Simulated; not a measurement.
# Effective band structure of ZnCu2SnS4

Aim: the bands of ZnCu2SnS4 unfolded onto the small cell's zone, to see what the superstructure does to them. Spin–orbit coupling is left out of the bands unless a step names it.

Main program and level: unnamed code; DFT, LDA, plane-wave PAW, default files, scalar-relativistic.

## (1) The structure

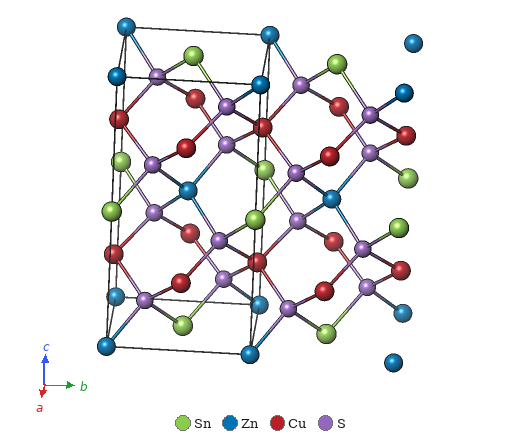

Start, viewed slightly off an axis; tin green, zinc blue, copper red, sulfur purple. 1×2×1 cells are drawn. This picture shows the conventional cell, with its axes. Bonds to atoms that aren't drawn are left out. Some periodic images of atoms are drawn too.

## (2) Unfolding onto the small cell

The supercell folds the bands of 4 small cells together. Projecting each state on the small cell's wave vectors undoes that and gives the initial-state part of what angle-resolved photoemission maps, without matrix elements.

input.yaml

```yaml
crystal:
  lattice:
    - [-2.69849154, 2.69849154, 5.39558844]
    - [2.69849154, -2.69849154, 5.39558844]
    - [2.69849154, 2.69849154, -5.39558844]
  atoms:
    - { symbol: Sn, position: [0.5, 0.5, 0.0] }
    - { symbol: Zn, position: [0.0, 0.0, 0.0] }
    - { symbol: Cu, position: [0.75, 0.25, 0.5] }
    - { symbol: Cu, position: [0.25, 0.75, 0.5] }
    - { symbol: S, position: [0.10877707, 0.10877707, 0.48407441] }
    - { symbol: S, position: [0.62470266, 0.62470266, 0.51592559] }
    - { symbol: S, position: [0.37529734, 0.89122293, 0.0] }
    - { symbol: S, position: [0.89122293, 0.37529734, 0.0] }
kpoints:
  mp_grid: { grid: [10, 10, 10] }
  band_path:
    path:
      - [[0.0, 0.0, 0.0], [0.0, 0.0, 0.5], [0.25, 0.25, 0.25], [0.0, 0.5, 0.0], [0.0, 0.0, 0.0], [0.5, 0.5, -0.5], [0.312532, 0.687468, -0.312532]]
      - [[-0.312532, 0.312532, 0.312532], [0.0, 0.0, 0.0]]
      - [[0.0, 0.0, 0.5], [-0.125065, 0.125065, 0.5]]
      - [[0.5, 0.5, -0.125065], [0.5, 0.5, -0.5]]
    npoints: 5
scf:
  occupations: { method: fermi_dirac, width: 0.05 }
  n_extra_bands: 11
hamiltonian:
  xc: lda
  pseudopotentials: { kind: paw }
output:
  forces: true
  stress: true
  dos:
    projected: true
    de: 0.05
    e_range: [-30, 12]
    nscf_kmesh: { grid: [12, 12, 12] }
  fatbands: true
  eigenstates:
    kpoints:
      - [0.0, 0.0, 0.0]
      - [0.04167025, -0.04167025, 0.04167025]
      - [0.0833405, -0.0833405, 0.0833405]
      - [0.12501075, -0.12501075, 0.12501075]
      - [0.166681, -0.166681, 0.166681]
      - [0.20835125, -0.20835125, 0.20835125]
      # [... 46 more points ...]
      - [0.41670233, -0.41670233, -0.41661633]
      - [0.45837267, -0.45837267, -0.45828667]
    e_range: [-9.0, 4.0]
    unfold: { supercell_matrix: [[1, -2, 0], [1, 0, -2], [0, 1, 1]] }
```

The run is started by

```
> dft run input.yaml --threads 4 --pin off --max-ram 10240MiB --backend cpu --events-out ev --progress --plain --runs-dir out
```

Numbers of over 12 decimals in the logs are rounded to 6 here.

Log:

```text
scf.n_extra_bands = 11 over 44 filled bands (N_el = 88.0): the run solves 55 bands
Engine: dft, x86_64-unknown-linux-gnu
Pseudopotentials: kind: paw
Pseudopotential: Sn, paw, valence charge 14, recommended cutoff 420 eV (normal), Sn.paw
Pseudopotential: Zn, paw, valence charge 12, recommended cutoff 420 eV (normal), Zn.paw
Pseudopotential: Cu, paw, valence charge 19, recommended cutoff 420 eV (normal), Cu.paw
Pseudopotential: S, paw, valence charge 6, recommended cutoff 420 eV (normal), S.paw
Functional definition: SPW92
  exchange = slater_x
  correlation = pw_c
Crystal: 8 atoms, lattice volume = 157.160 Å³
Basis set: ecut = 420 eV, 3067 PW (Γ)
Bands: 55, of which v1, the nominal top of the filled ones, is band 44 counted from 1 (43 counted from 0)
Symmetry: 8 space group operations
Space group: I-42m (ITA 121), of the structure as read, at distance tolerance 5.4e-5 Å
k-points: 102 of 1000 (time reversal used)
Non-local potential: Sn, projectors of the file, l = 0: 2, l = 1: 2, l = 2: 2, l = 3: 2
Non-local potential: Zn, projectors of the file, l = 0: 2, l = 1: 2, l = 2: 3, l = 3: 1
Non-local potential: Cu, projectors of the file, l = 0: 3, l = 1: 2, l = 2: 3, l = 3: 1
Non-local potential: S, projectors of the file, l = 0: 2, l = 1: 2, l = 2: 2
PAW form: soft (Blöchl's): semilocal exchange-correlation on the pseudo side does not see the compensation charge
PAW frozen core: Sn, regenerated for the run's functional, and the local potential with it (the file was generated under x = pbe(κ = 0.804, μ = 0.219515), c = pbe(β = 0.066725))
PAW frozen core: Zn, regenerated for the run's functional, and the local potential with it (the file was generated under x = pbe(κ = 0.804, μ = 0.219515), c = pbe(β = 0.066725))
PAW frozen core: Cu, regenerated for the run's functional, and the local potential with it (the file was generated under x = pbe(κ = 0.804, μ = 0.219515), c = pbe(β = 0.066725))
PAW frozen core: S, regenerated for the run's functional, and the local potential with it (the file was generated under x = pbe(κ = 0.804, μ = 0.219515), c = pbe(β = 0.066725))
PAW one-centre angular grid: Sn, 590 points (default); XC on 64 Gauss nodes
PAW one-centre angular grid: Zn, 590 points (default); XC on 64 Gauss nodes
PAW one-centre angular grid: Cu, 590 points (default); XC on 64 Gauss nodes
PAW one-centre angular grid: S, 110 points (default); XC on 64 Gauss nodes
Initial density: superposition of atomic densities (neutral atoms: chi_scale 0, normalization atom), corrected by the library's trained network
Initial wavefunctions: pseudopotential atomic-orbital guess
Functional: x = slater, c = lda
SCF iter   1: F=—  HF=-25719.176410 eV  |F-HF|=—  |Δ(HF+E_count)|=         —  Δρ=1.02e-2  dr2=1.00e-1  ethr=1.77e-3  ⟨swp⟩=6.8  Hψ=24242  notcnv=0  defer=103
preconditioner: auto → Resta (q_TF=auto, 2.477 Å⁻¹)  ε∞=5.6  [insulator: Δε(μ)=0.340 eV  Ē_g=11.723 eV  σ=0.050 eV  W_gap=0.90  n_scr=36 (ndim 8)  ℏωp=25.1 eV  f_vac=0.032  D(μ)=0.05/eV (n_scr^D=0)  ε∞_Penn≈5.6]
SCF iter   2: F=—  HF=-25719.165629 eV  |F-HF|=—  |Δ(HF+E_count)|=   1.08e-2  Δρ=7.74e-3  dr2=7.81e-2  ethr=1.14e-4  ⟨swp⟩=2.1  Hψ=11557  notcnv=0  defer=401
SCF iter   3: F=—  HF=-25719.150828 eV  |F-HF|=—  |Δ(HF+E_count)|=   1.48e-2  Δρ=4.17e-3  dr2=1.62e-2  ethr=8.88e-5  ⟨swp⟩=2.0  Hψ=7607  notcnv=0  defer=401
SCF iter   4: F=—  HF=-25719.146895 eV  |F-HF|=—  |Δ(HF+E_count)|=   3.93e-3  Δρ=1.41e-3  dr2=1.82e-3  ethr=1.84e-5  ⟨swp⟩=2.5  Hψ=8272  notcnv=0  defer=401
SCF iter   5: F=—  HF=-25719.146428 eV  |F-HF|=—  |Δ(HF+E_count)|=   4.67e-4  Δρ=3.98e-4  dr2=1.78e-4  ethr=2.06e-6  ⟨swp⟩=2.8  Hψ=8229  notcnv=0  defer=401
SCF iter   6: F=—  HF=-25719.146397 eV  |F-HF|=—  |Δ(HF+E_count)|=   3.12e-5  Δρ=7.92e-5  dr2=1.31e-5  ethr=2.02e-7  ⟨swp⟩=3.0  Hψ=8885  notcnv=0  defer=401
SCF iter   7: F=—  HF=-25719.146445 eV  |F-HF|=—  |Δ(HF+E_count)|=   4.83e-5  Δρ=4.90e-5  dr2=2.47e-6  ethr=1.49e-8  ⟨swp⟩=3.0  Hψ=9093  notcnv=0  defer=401
SCF iter   8: F=-25719.146445 eV  HF=-25719.146445 eV  |F-HF|=1.53e-8  |Δ(HF+E_count)|=   2.21e-8  Δρ=7.29e-6  dr2=8.54e-8  ethr=1.14e-10  ⟨swp⟩=9.5  Hψ=29098  notcnv=0
SCF 1 converged in 8 iterations: F = -25719.146445 eV  dr2 = 8.54e-8
  greatest PAW one-centre occupation: 1.000 electrons in one spin orbital (limit 2), on the Cu atom at site 2 (counted from 0), in its partial waves of l = 0
NSCF: frozen V_eff on 49 k-points
NSCF: frozen V_eff on 163 k-points
[...]
SCF converged after 8 iterations
Free energy (F): -25719.146445 eV
Harris-Foulkes:  -25719.146445 eV  (|F-HF|=1.53e-8)
Internal energy: -25719.145866 eV  (E = F + TS)
E sigma→0 (E₀):  -25719.146156 eV
Entropy (-TS):   -0.000579 eV (-0.072 meV/atom)
Fermi energy:    8.188143 eV
--- Per-component energies (eV) ---
  E_band       = -1106.579591
  E_kinetic    = 1350.487363
  E_local      = -14928.747319  (includes V_loc(G=0)·N_el)
  E_nonlocal   = 1508.673990
  E_hartree    = 6698.961851
  E_xc         = -1075.278853
  E_vxc        = -731.351091  (∫ρ·V_xc dr)
  E_paw        = -11226.725932  (= ΣΔE_a)
  E_vpaw       = -1703.570259  (= ΣTr[D̂ρ^β])
  E_aug_tail   = 0.000032  (compensation charges beyond the density's cutoff)
  E_ewald      = -8050.011147
  E_core_change = 3.494150  (= ΣΔE_core)
  E_smearing   = -0.000579  (= −TS)
  E_closure    = 0.000000  (closes the sum)
  Σ components = -25719.146445   (vs F -25719.146445, Δ=0.00e0)
--- Forces (eV/Å), atoms counted from 1 ---
  atom   1  Sn     0.00000000    -0.00000000     0.00000000
  atom   2  Zn     0.00000000    -0.00000000     0.00000000
  atom   3  Cu     0.00000000    -0.00000000    -0.00000000
  atom   4  Cu     0.00000000    -0.00000000    -0.00000000
  atom   5  S     -0.08021500    -0.08021500    -0.21373903
  atom   6  S      0.08021500     0.08021500    -0.21373903
  atom   7  S      0.08021500    -0.08021500     0.21373903
  atom   8  S     -0.08021500     0.08021500     0.21373903
  max |Σ_I F_I| component: 2.91e-16 eV/Å
--- Stress (GPa, compression-positive) ---
       -3.391396      -0.000000       0.000000
       -0.000000      -3.391396       0.000000
        0.000000       0.000000      -3.166469
  P = ⅓ Tr σ = -3.3164 GPa (-33.164 kbar)
--- Band table (eV; the first three rows and the last of 102) ---
  k-point 0: bands = [... 40 lower, 6.3296, 7.9242, 8.0301, 8.0639, 8.0639, 9.8455, 11.0394, 11.6047, ... 7 higher]
  k-point 1: bands = [... 40 lower, 6.3797, 7.4608, 7.7960, 8.0353, 8.5986, 10.0963, 11.1751, 11.5647, ... 7 higher]
  k-point 2: bands = [... 40 lower, 6.7457, 6.9182, 7.4128, 7.9468, 9.0045, 10.6147, 11.1480, 11.6090, ... 7 higher]
  k-point 101: bands = [... 40 lower, 6.5707, 6.6709, 7.3697, 7.3697, 9.2186, 9.8925, 9.8925, 10.0239, ... 7 higher]
```

Run time: 48 s. Hardware: 4 threads of Intel Xeon 6975P-C (Granite Rapids), shared host; peak memory 1.2 GiB.

This step gave:

```
free energy                                    : -25719.1464 eV
energy at zero smearing                        : -25719.1462 eV
smearing term TS                               : 5.79e-4 eV
Fermi energy                                   : 8.188 eV
symmetry operations                            : 8
pressure                                       : -3.316 GPa
zero of energy                                 : Fermi level
share of occupied states in no projected shell : 0.0097 of the occupied states in the window
DOS at the Fermi level                         : 0.0059 states/eV/cell
```

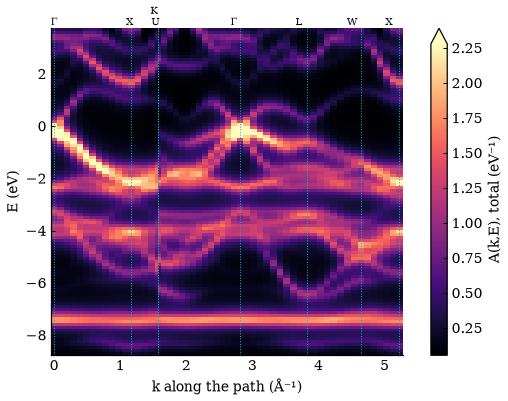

A(k,E), total over k along the path and E. Zero: Fermi level.

The electronic bands at the labelled points (eV, zero at the Fermi level; # counts the bands kept):

```tsv
point	#24	#25	#26	#27	#28	#29	#30	#31
Γ	-1.87	-0.28	-0.17	-0.14	-0.14	1.64	2.84	3.40
X	-1.57	-0.69	-0.67	-0.58	0.25	2.29	2.48	3.94
P	-1.23	-1.23	-0.64	-0.61	0.54	2.12	3.30	3.30
N	-1.43	-1.36	-1.05	-0.96	1.44	2.89	3.24	3.59
Γ	-1.87	-0.28	-0.17	-0.14	-0.14	1.64	2.84	3.40
M	-1.63	-1.53	-0.83	-0.83	1.01	1.69	1.69	1.82
S	-1.55	-1.50	-1.09	-0.72	1.34	2.14	3.01	3.39
jump to S0	-1.55	-1.50	-1.09	-0.72	1.34	2.14	3.01	3.39
Γ	-1.87	-0.28	-0.17	-0.14	-0.14	1.64	2.84	3.40
jump to X	-1.57	-0.69	-0.67	-0.58	0.25	2.29	2.48	3.94
R	-1.44	-0.95	-0.87	-0.63	0.58	2.67	2.77	3.68
jump to G	-1.44	-0.95	-0.87	-0.63	0.58	2.67	2.77	3.68
M	-1.63	-1.53	-0.83	-0.83	1.01	1.69	1.69	1.82
```

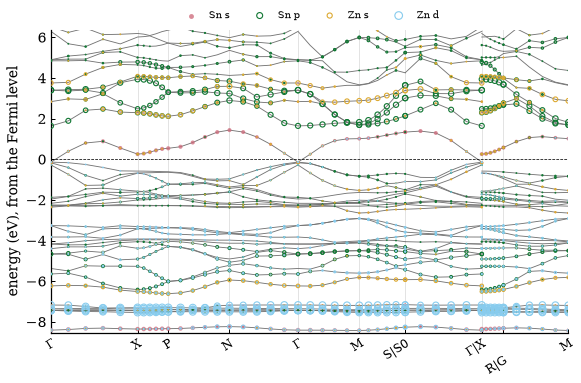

Electronic bands along the path; dots are coloured as in the legend, and their area grows with the weight.

Peaks of A(k,E) at the labelled points: for each region the eleven nearest the zero at most, each over 6 % of that point's highest, and the highest may be left out; weight and spread sum the levels within three half widths or 0.3 eV, so near peaks share levels. Peaks of the spectral function, the first 40 of 64 rows:

```tsv
point	weight on	E (eV)	A (1/eV)	weight near the peak	rms spread of levels (eV)
Γ	total	-7.42	1.891	1.338	0.096
Γ	total	-4.14	1.267	1.165	0.205
Γ	total	-3.84	1.274	1.843	0.389
Γ	total	-3.28	1.371	1.249	0.279
Γ	total	-2.34	1.66	0.981	0.034
Γ	total	-0.18	4.569	3.067	0.058
Γ	total	1.64	0.279	0.119	0
Γ	total	2.84	0.521	0.807	0.259
Γ	total	3.4	0.97	0.823	0.266
X	total	-8.42	0.708	0.385	0
X	total	-7.46	1.744	1.282	0.118
X	total	-5.62	0.944	0.563	0.075
X	total	-4.48	1.278	1.908	0.259
X	total	-4.08	2.119	1.665	0.192
X	total	-2.62	1.25	2.089	0.264
X	total	-2.14	2.594	2.46	0.318
X	total	-1.68	1.243	2.021	0.226
X	total	1.02	0.587	0.268	0
X	total	1.68	1.612	0.974	0.017
X	total	2.88	0.468	0.227	0
U	total	-8.32	0.609	0.313	0
U	total	-7.42	1.686	1.304	0.128
U	total	-6.04	0.517	0.703	0.238
U	total	-5.26	1.482	1.273	0.207
U	total	-4.42	0.861	1.155	0.295
U	total	-4.04	1.103	1.143	0.284
U	total	-2.3	1.93	1.906	0.234
U	total	-1.76	1.657	1.973	0.277
U	total	1.02	0.293	0.15	0
U	total	2.36	1.118	0.801	0.12
U	total	3.4	0.532	0.295	0
K	total	-6.24	1.066	0.594	0.038
K	total	-5.14	1.481	0.902	0.084
K	total	-4.12	1.462	1.432	0.258
K	total	-3.36	1.023	0.861	0.243
K	total	-2.12	1.752	1.094	0.076
K	total	-1.52	0.869	1.199	0.417
K	total	-1.06	0.614	0.625	0.225
K	total	-0.34	0.479	0.239	0
K	total	0.88	0.404	0.221	0
```

The DOS has structure finer than the step of the table below, so its rows give means over 2.5 eV, whole bins alone (the curve runs from -23.8 to 5.47 eV). Peaks (eV: height): total -22.32: 80, -7.42: 40.4, -4.03: 18.5, -2.33: 28.1; S 3p -8.32: 5.14, -6.12: 3.58, -4.03: 11.1, -3.73: 5.78; Cu 3d -4.03: 6.77, -2.33: 26.5; Zn 3d -7.42: 36.9; Sn 5p -13.22: 1.23, -4.53: 0.883, 2.67: 1.74, 3.08: 2.70.

* holds the states left over by the projection beside any projected weight of its own, shared among the starred shells. Table of DOS by E, zero at the Fermi level; means over each step; 7 of 12 lines; values in states/eV/cell:

```tsv
E (eV)	total	S 3p	Cu 3d	Zn 3d	Sn 5p	Sn 5s	S 3s
-22.5	4.00	0.0130	1.0e-4	0	3.1e-4	0	0.0116
-20.0	0	0	0	0	0	0	0
-17.5	0	0	0	0	0	0	0
-15.0	0.876	0.0170	0.00779	0.00464	0.0171	0.114	0.603
-12.5	2.32	0.00978	0.0402	0.0257	0.186	0.0168	1.90
-10.0	0	0	0	0	0	0	0
-7.5	5.09	0.740	0.0359	3.71	0.0500	0.334	0.109
-5.0	6.57	4.22	1.25	0.138	0.391	0.0114	0.0849
-2.5	7.87	1.90	5.42	0.0996	0.116	0.0414	0.0973
0.0	2.76	1.18	1.12	0.0121	0.0363	0.202	0.0685
2.5	2.98	0.584	0.0558	0.00324	1.04	0.0502	0.210
```

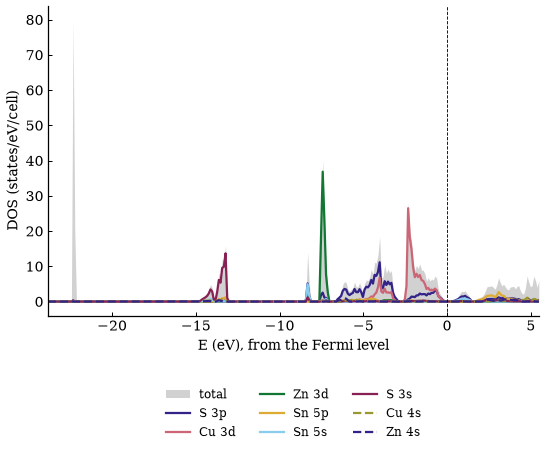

DOS, plotted against E.

Sums over each group's atoms; a table of it gives point samples, which can step over narrow peaks. The DOS of the group by E, zero at the Fermi level; 7 of 9 lines; values in states/eV:

```tsv
E (eV)	S5: S 3p	Cu3: Cu 3d	Zn2: Zn 3d	Sn1: Sn 5p	Sn1: Sn 5s	S5: S 3s	Cu3: Cu 4s
-22.5	0.0559	4.3e-4	9.2e-5	0.00133	4.6e-6	0.0542	0.00177
-20.0	0	0	0	0	0	0	0
-17.5	0	0	0	0	0	0	0
-15.0	0	0	0	0	0	0	0
-12.5	0	0	0	0	0	0	0
-10.0	0	0	0	0	0	0	0
-7.5	1.27	0.0528	17.1	0.125	0.0566	0.0987	0.100
-5.0	2.45	0.395	0.126	0.344	0.00912	0.0650	0.193
-2.5	0.162	5.98	0.00429	0.0424	0.0797	0.0272	0.00844
0.0	0.0253	0.0193	3.9e-4	2.0e-4	8.4e-4	8.3e-4	4.9e-4
2.5	0.696	0.0863	0.00450	1.65	0.0357	0.384	0.109
5.0	0.402	0.0285	0.00163	0.233	0.00928	0.0451	0.490
```

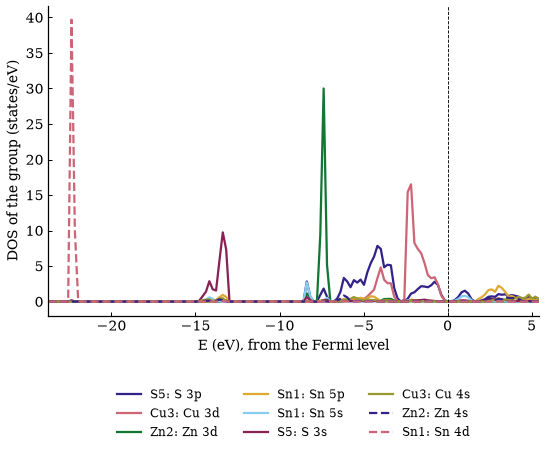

DOS of the group against E.

This run's widths, added to any smearing of the DOS itself: Gaussian 0.2 eV, Lorentzian 0.2 eV plus 0.08 an eV of depth. Table of intensity by binding energy, zero at the Fermi level; values in % of the maximum within 13 eV:

```tsv
binding energy (eV)	21.2 eV	150 eV	400 eV	1486.7 eV	9251.7 eV
0	6.65	5.10	5.17	5.97	2.98
2	53.8	87.1	87.1	88.3	30.8
4	97.2	40.1	40.0	48.4	24.9
6	39.0	14.5	15.6	24.1	33.8
8	16.3	28.4	32.3	40.4	46.6
10	2.02	2.64	3.21	6.14	10.4
12	-	2.13	3.01	11.4	28.8
14	-	5.46	8.03	38.0	113
16	-	0.870	1.82	8.20	15.9
18	-	0.376	1.87	9.05	8.54
20	-	0.270	4.67	24.2	15.7
22	-	0.457	25.7	136	80.7
```

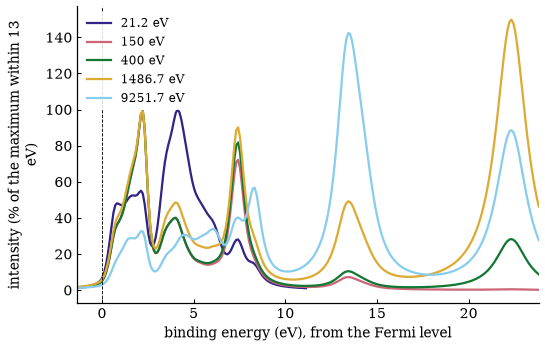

Intensity, plotted against binding energy.

Maxima picked by a test of local sharpness, so broad peaks and shoulders can be missing; peaks within 0.45 eV of a curve's cut are left out. Valence peaks, by row:

```tsv
photon energy (eV)	binding energy (eV)	height (% of the maximum within 13 eV)	main shell	its share (%)
21.2	7.4	28.21	Zn 3d	48.18
21.2	4.15	100	S 3p	87.78
21.2	2.15	55.11	Cu 3d	60.39
21.2	0.8	48.11	S 3p	75.62
150	13.45	7.255	S 3s	78.78
150	7.4	72.65	Zn 3d	95.6
150	4	40.22	Cu 3d	64.83
150	2.2	100	Cu 3d	96.3
400	22.3	28.27	Sn 4d	99.22
400	13.45	10.5	S 3s	77.98
400	7.4	82.24	Zn 3d	95.72
400	4	40.14	Cu 3d	64.74
400	2.2	100	Cu 3d	95.98
1487	22.3	149.8	Sn 4d	99.58
1487	13.45	49.26	S 3s	85.24
1487	7.4	90.66	Zn 3d	89.76
1487	4.05	48.68	Cu 3d	49.63
1487	2.2	100	Cu 3d	90.62
9252	22.3	88.63	Sn 4d	98.24
9252	13.45	142.7	S 3s	86.23
9252	8.3	57.11	Sn 5s	74.17
9252	7.4	40.32	Sn 5s	39.23
9252	6.05	33.99	Zn 4s	33.03
9252	4.5	30.71	Sn 5p	29.69
9252	2.15	32.88	Cu 3d	38.11
```

The intensity has structure finer than the step of the table below, so its rows give means over 2.5 eV, whole bins alone (the curve runs from -23.8 to 1.38 eV). Peaks (eV: height): Zn L-alpha -7.42: 99.7; Cu L-alpha -2.12: 99.9; S K-beta -4.12: 99.9, -0.93: 41.2; S K-beta, E along x -4.12: 101, -0.82: 41.4; S K-beta, E along y -4.12: 101, -0.82: 41.4.

Shapes are the site's partial DOS without matrix elements, which overweights lines from ligand s bands. The intensity by emission energy less the core level's binding energy, zero at the Fermi level; means over each step; values in % of the unpolarised maximum:

```tsv
emission energy less the core level's binding energy (eV)	Zn L-alpha	Cu L-alpha	S K-beta	S K-beta, E along x	S K-beta, E along y	S K-beta, E along z	S L2,3
-22.5	0.194	0.0840	0.342	0.339	0.339	0.349	0.776
-20.0	0.282	0.113	0.320	0.318	0.318	0.323	1.10
-17.5	0.454	0.169	0.427	0.423	0.423	0.434	3.04
-15.0	0.960	0.405	0.868	0.840	0.840	0.924	30.9
-12.5	2.04	0.638	1.36	1.34	1.34	1.39	45.6
-10.0	7.79	0.704	3.96	4.07	4.07	3.75	4.16
-7.5	58.3	2.12	19.6	18.9	18.9	20.8	4.40
-5.0	11.3	15.8	71.0	71.9	71.9	69.2	3.36
-2.5	3.66	60.3	44.5	44.1	44.1	45.1	3.70
0.0	1.11	19.4	18.9	19.5	19.5	17.9	1.57
```

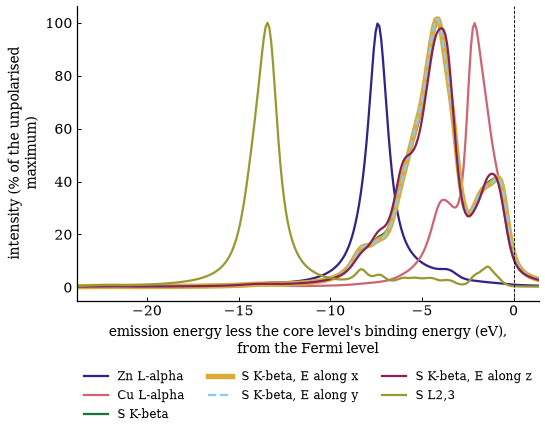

Intensity against emission energy less the core level's binding energy.

Sums over each group's atoms; left-over states aren't shared out by site. Site centres, by row:

```tsv
group	element	shell	occupied states	centre of occupied part (eV)	centre up to the window's top (eV)
Sn1	Sn	5s	1.315	-8.971	-5.675
Sn1	Sn	5p	1.964	-6.773	-0.6308
Sn1	Sn	4d	9.992	-22.24	-22.23
Zn2	Zn	4s	0.7822	-7.481	-1.53
Zn2	Zn	3d	9.97	-7.259	-7.242
Cu3	Cu	4s	1.25	-7.988	-1.61
Cu3	Cu	3d	19.58	-2.419	-2.346
S5	S	3s	7.089	-12.6	-11.15
S5	S	3p	19.31	-4.164	-3.131
```

Window up to 5.5 eV. Shell moments, by row:

```tsv
element	shell	occupied states an atom	centre of occupied part (eV)	rms width of occupied part (eV)	centre up to the window's top (eV)	rms width up to the window's top (eV)
Sn	5s	1.315	-8.971	3.487	-5.675	5.583
Sn	5p	1.964	-6.773	4.195	-0.6308	5.488
Sn	4d	9.992	-22.24	1.094	-22.23	1.236
Zn	4s	0.7822	-7.481	3.862	-1.53	5.983
Zn	3d	9.97	-7.259	1.047	-7.242	1.127
Cu	4s	0.6248	-7.988	4.294	-1.61	6.781
Cu	4p*	0.2414	-2.859	1.964	3.611	2.436
Cu	3d	9.791	-2.419	1.451	-2.346	1.567
S	3s	1.772	-12.6	3.057	-11.15	5.371
S	3p	4.828	-4.164	2.081	-3.131	3.188
Zn	4p*	0.2326	-2.773	1.802	3.643	2.372
```

(Continued in part 2 of 2.)

[Logs are printed without paths, hosts, clocks, repeated set-up lines and the standing remarks that a program may print on its own settings, such as how far it seeks lower states.]

[Hosts, paths, dates, database ids (printed as entryN), source tags and the programs' standing remarks are cut or masked in the printed files.]

[Maps of the electrostatic potential energy from the program leave out the sawtooth potential of an applied field or a dipole correction, so their vacuum need not be flat; work functions include it.]
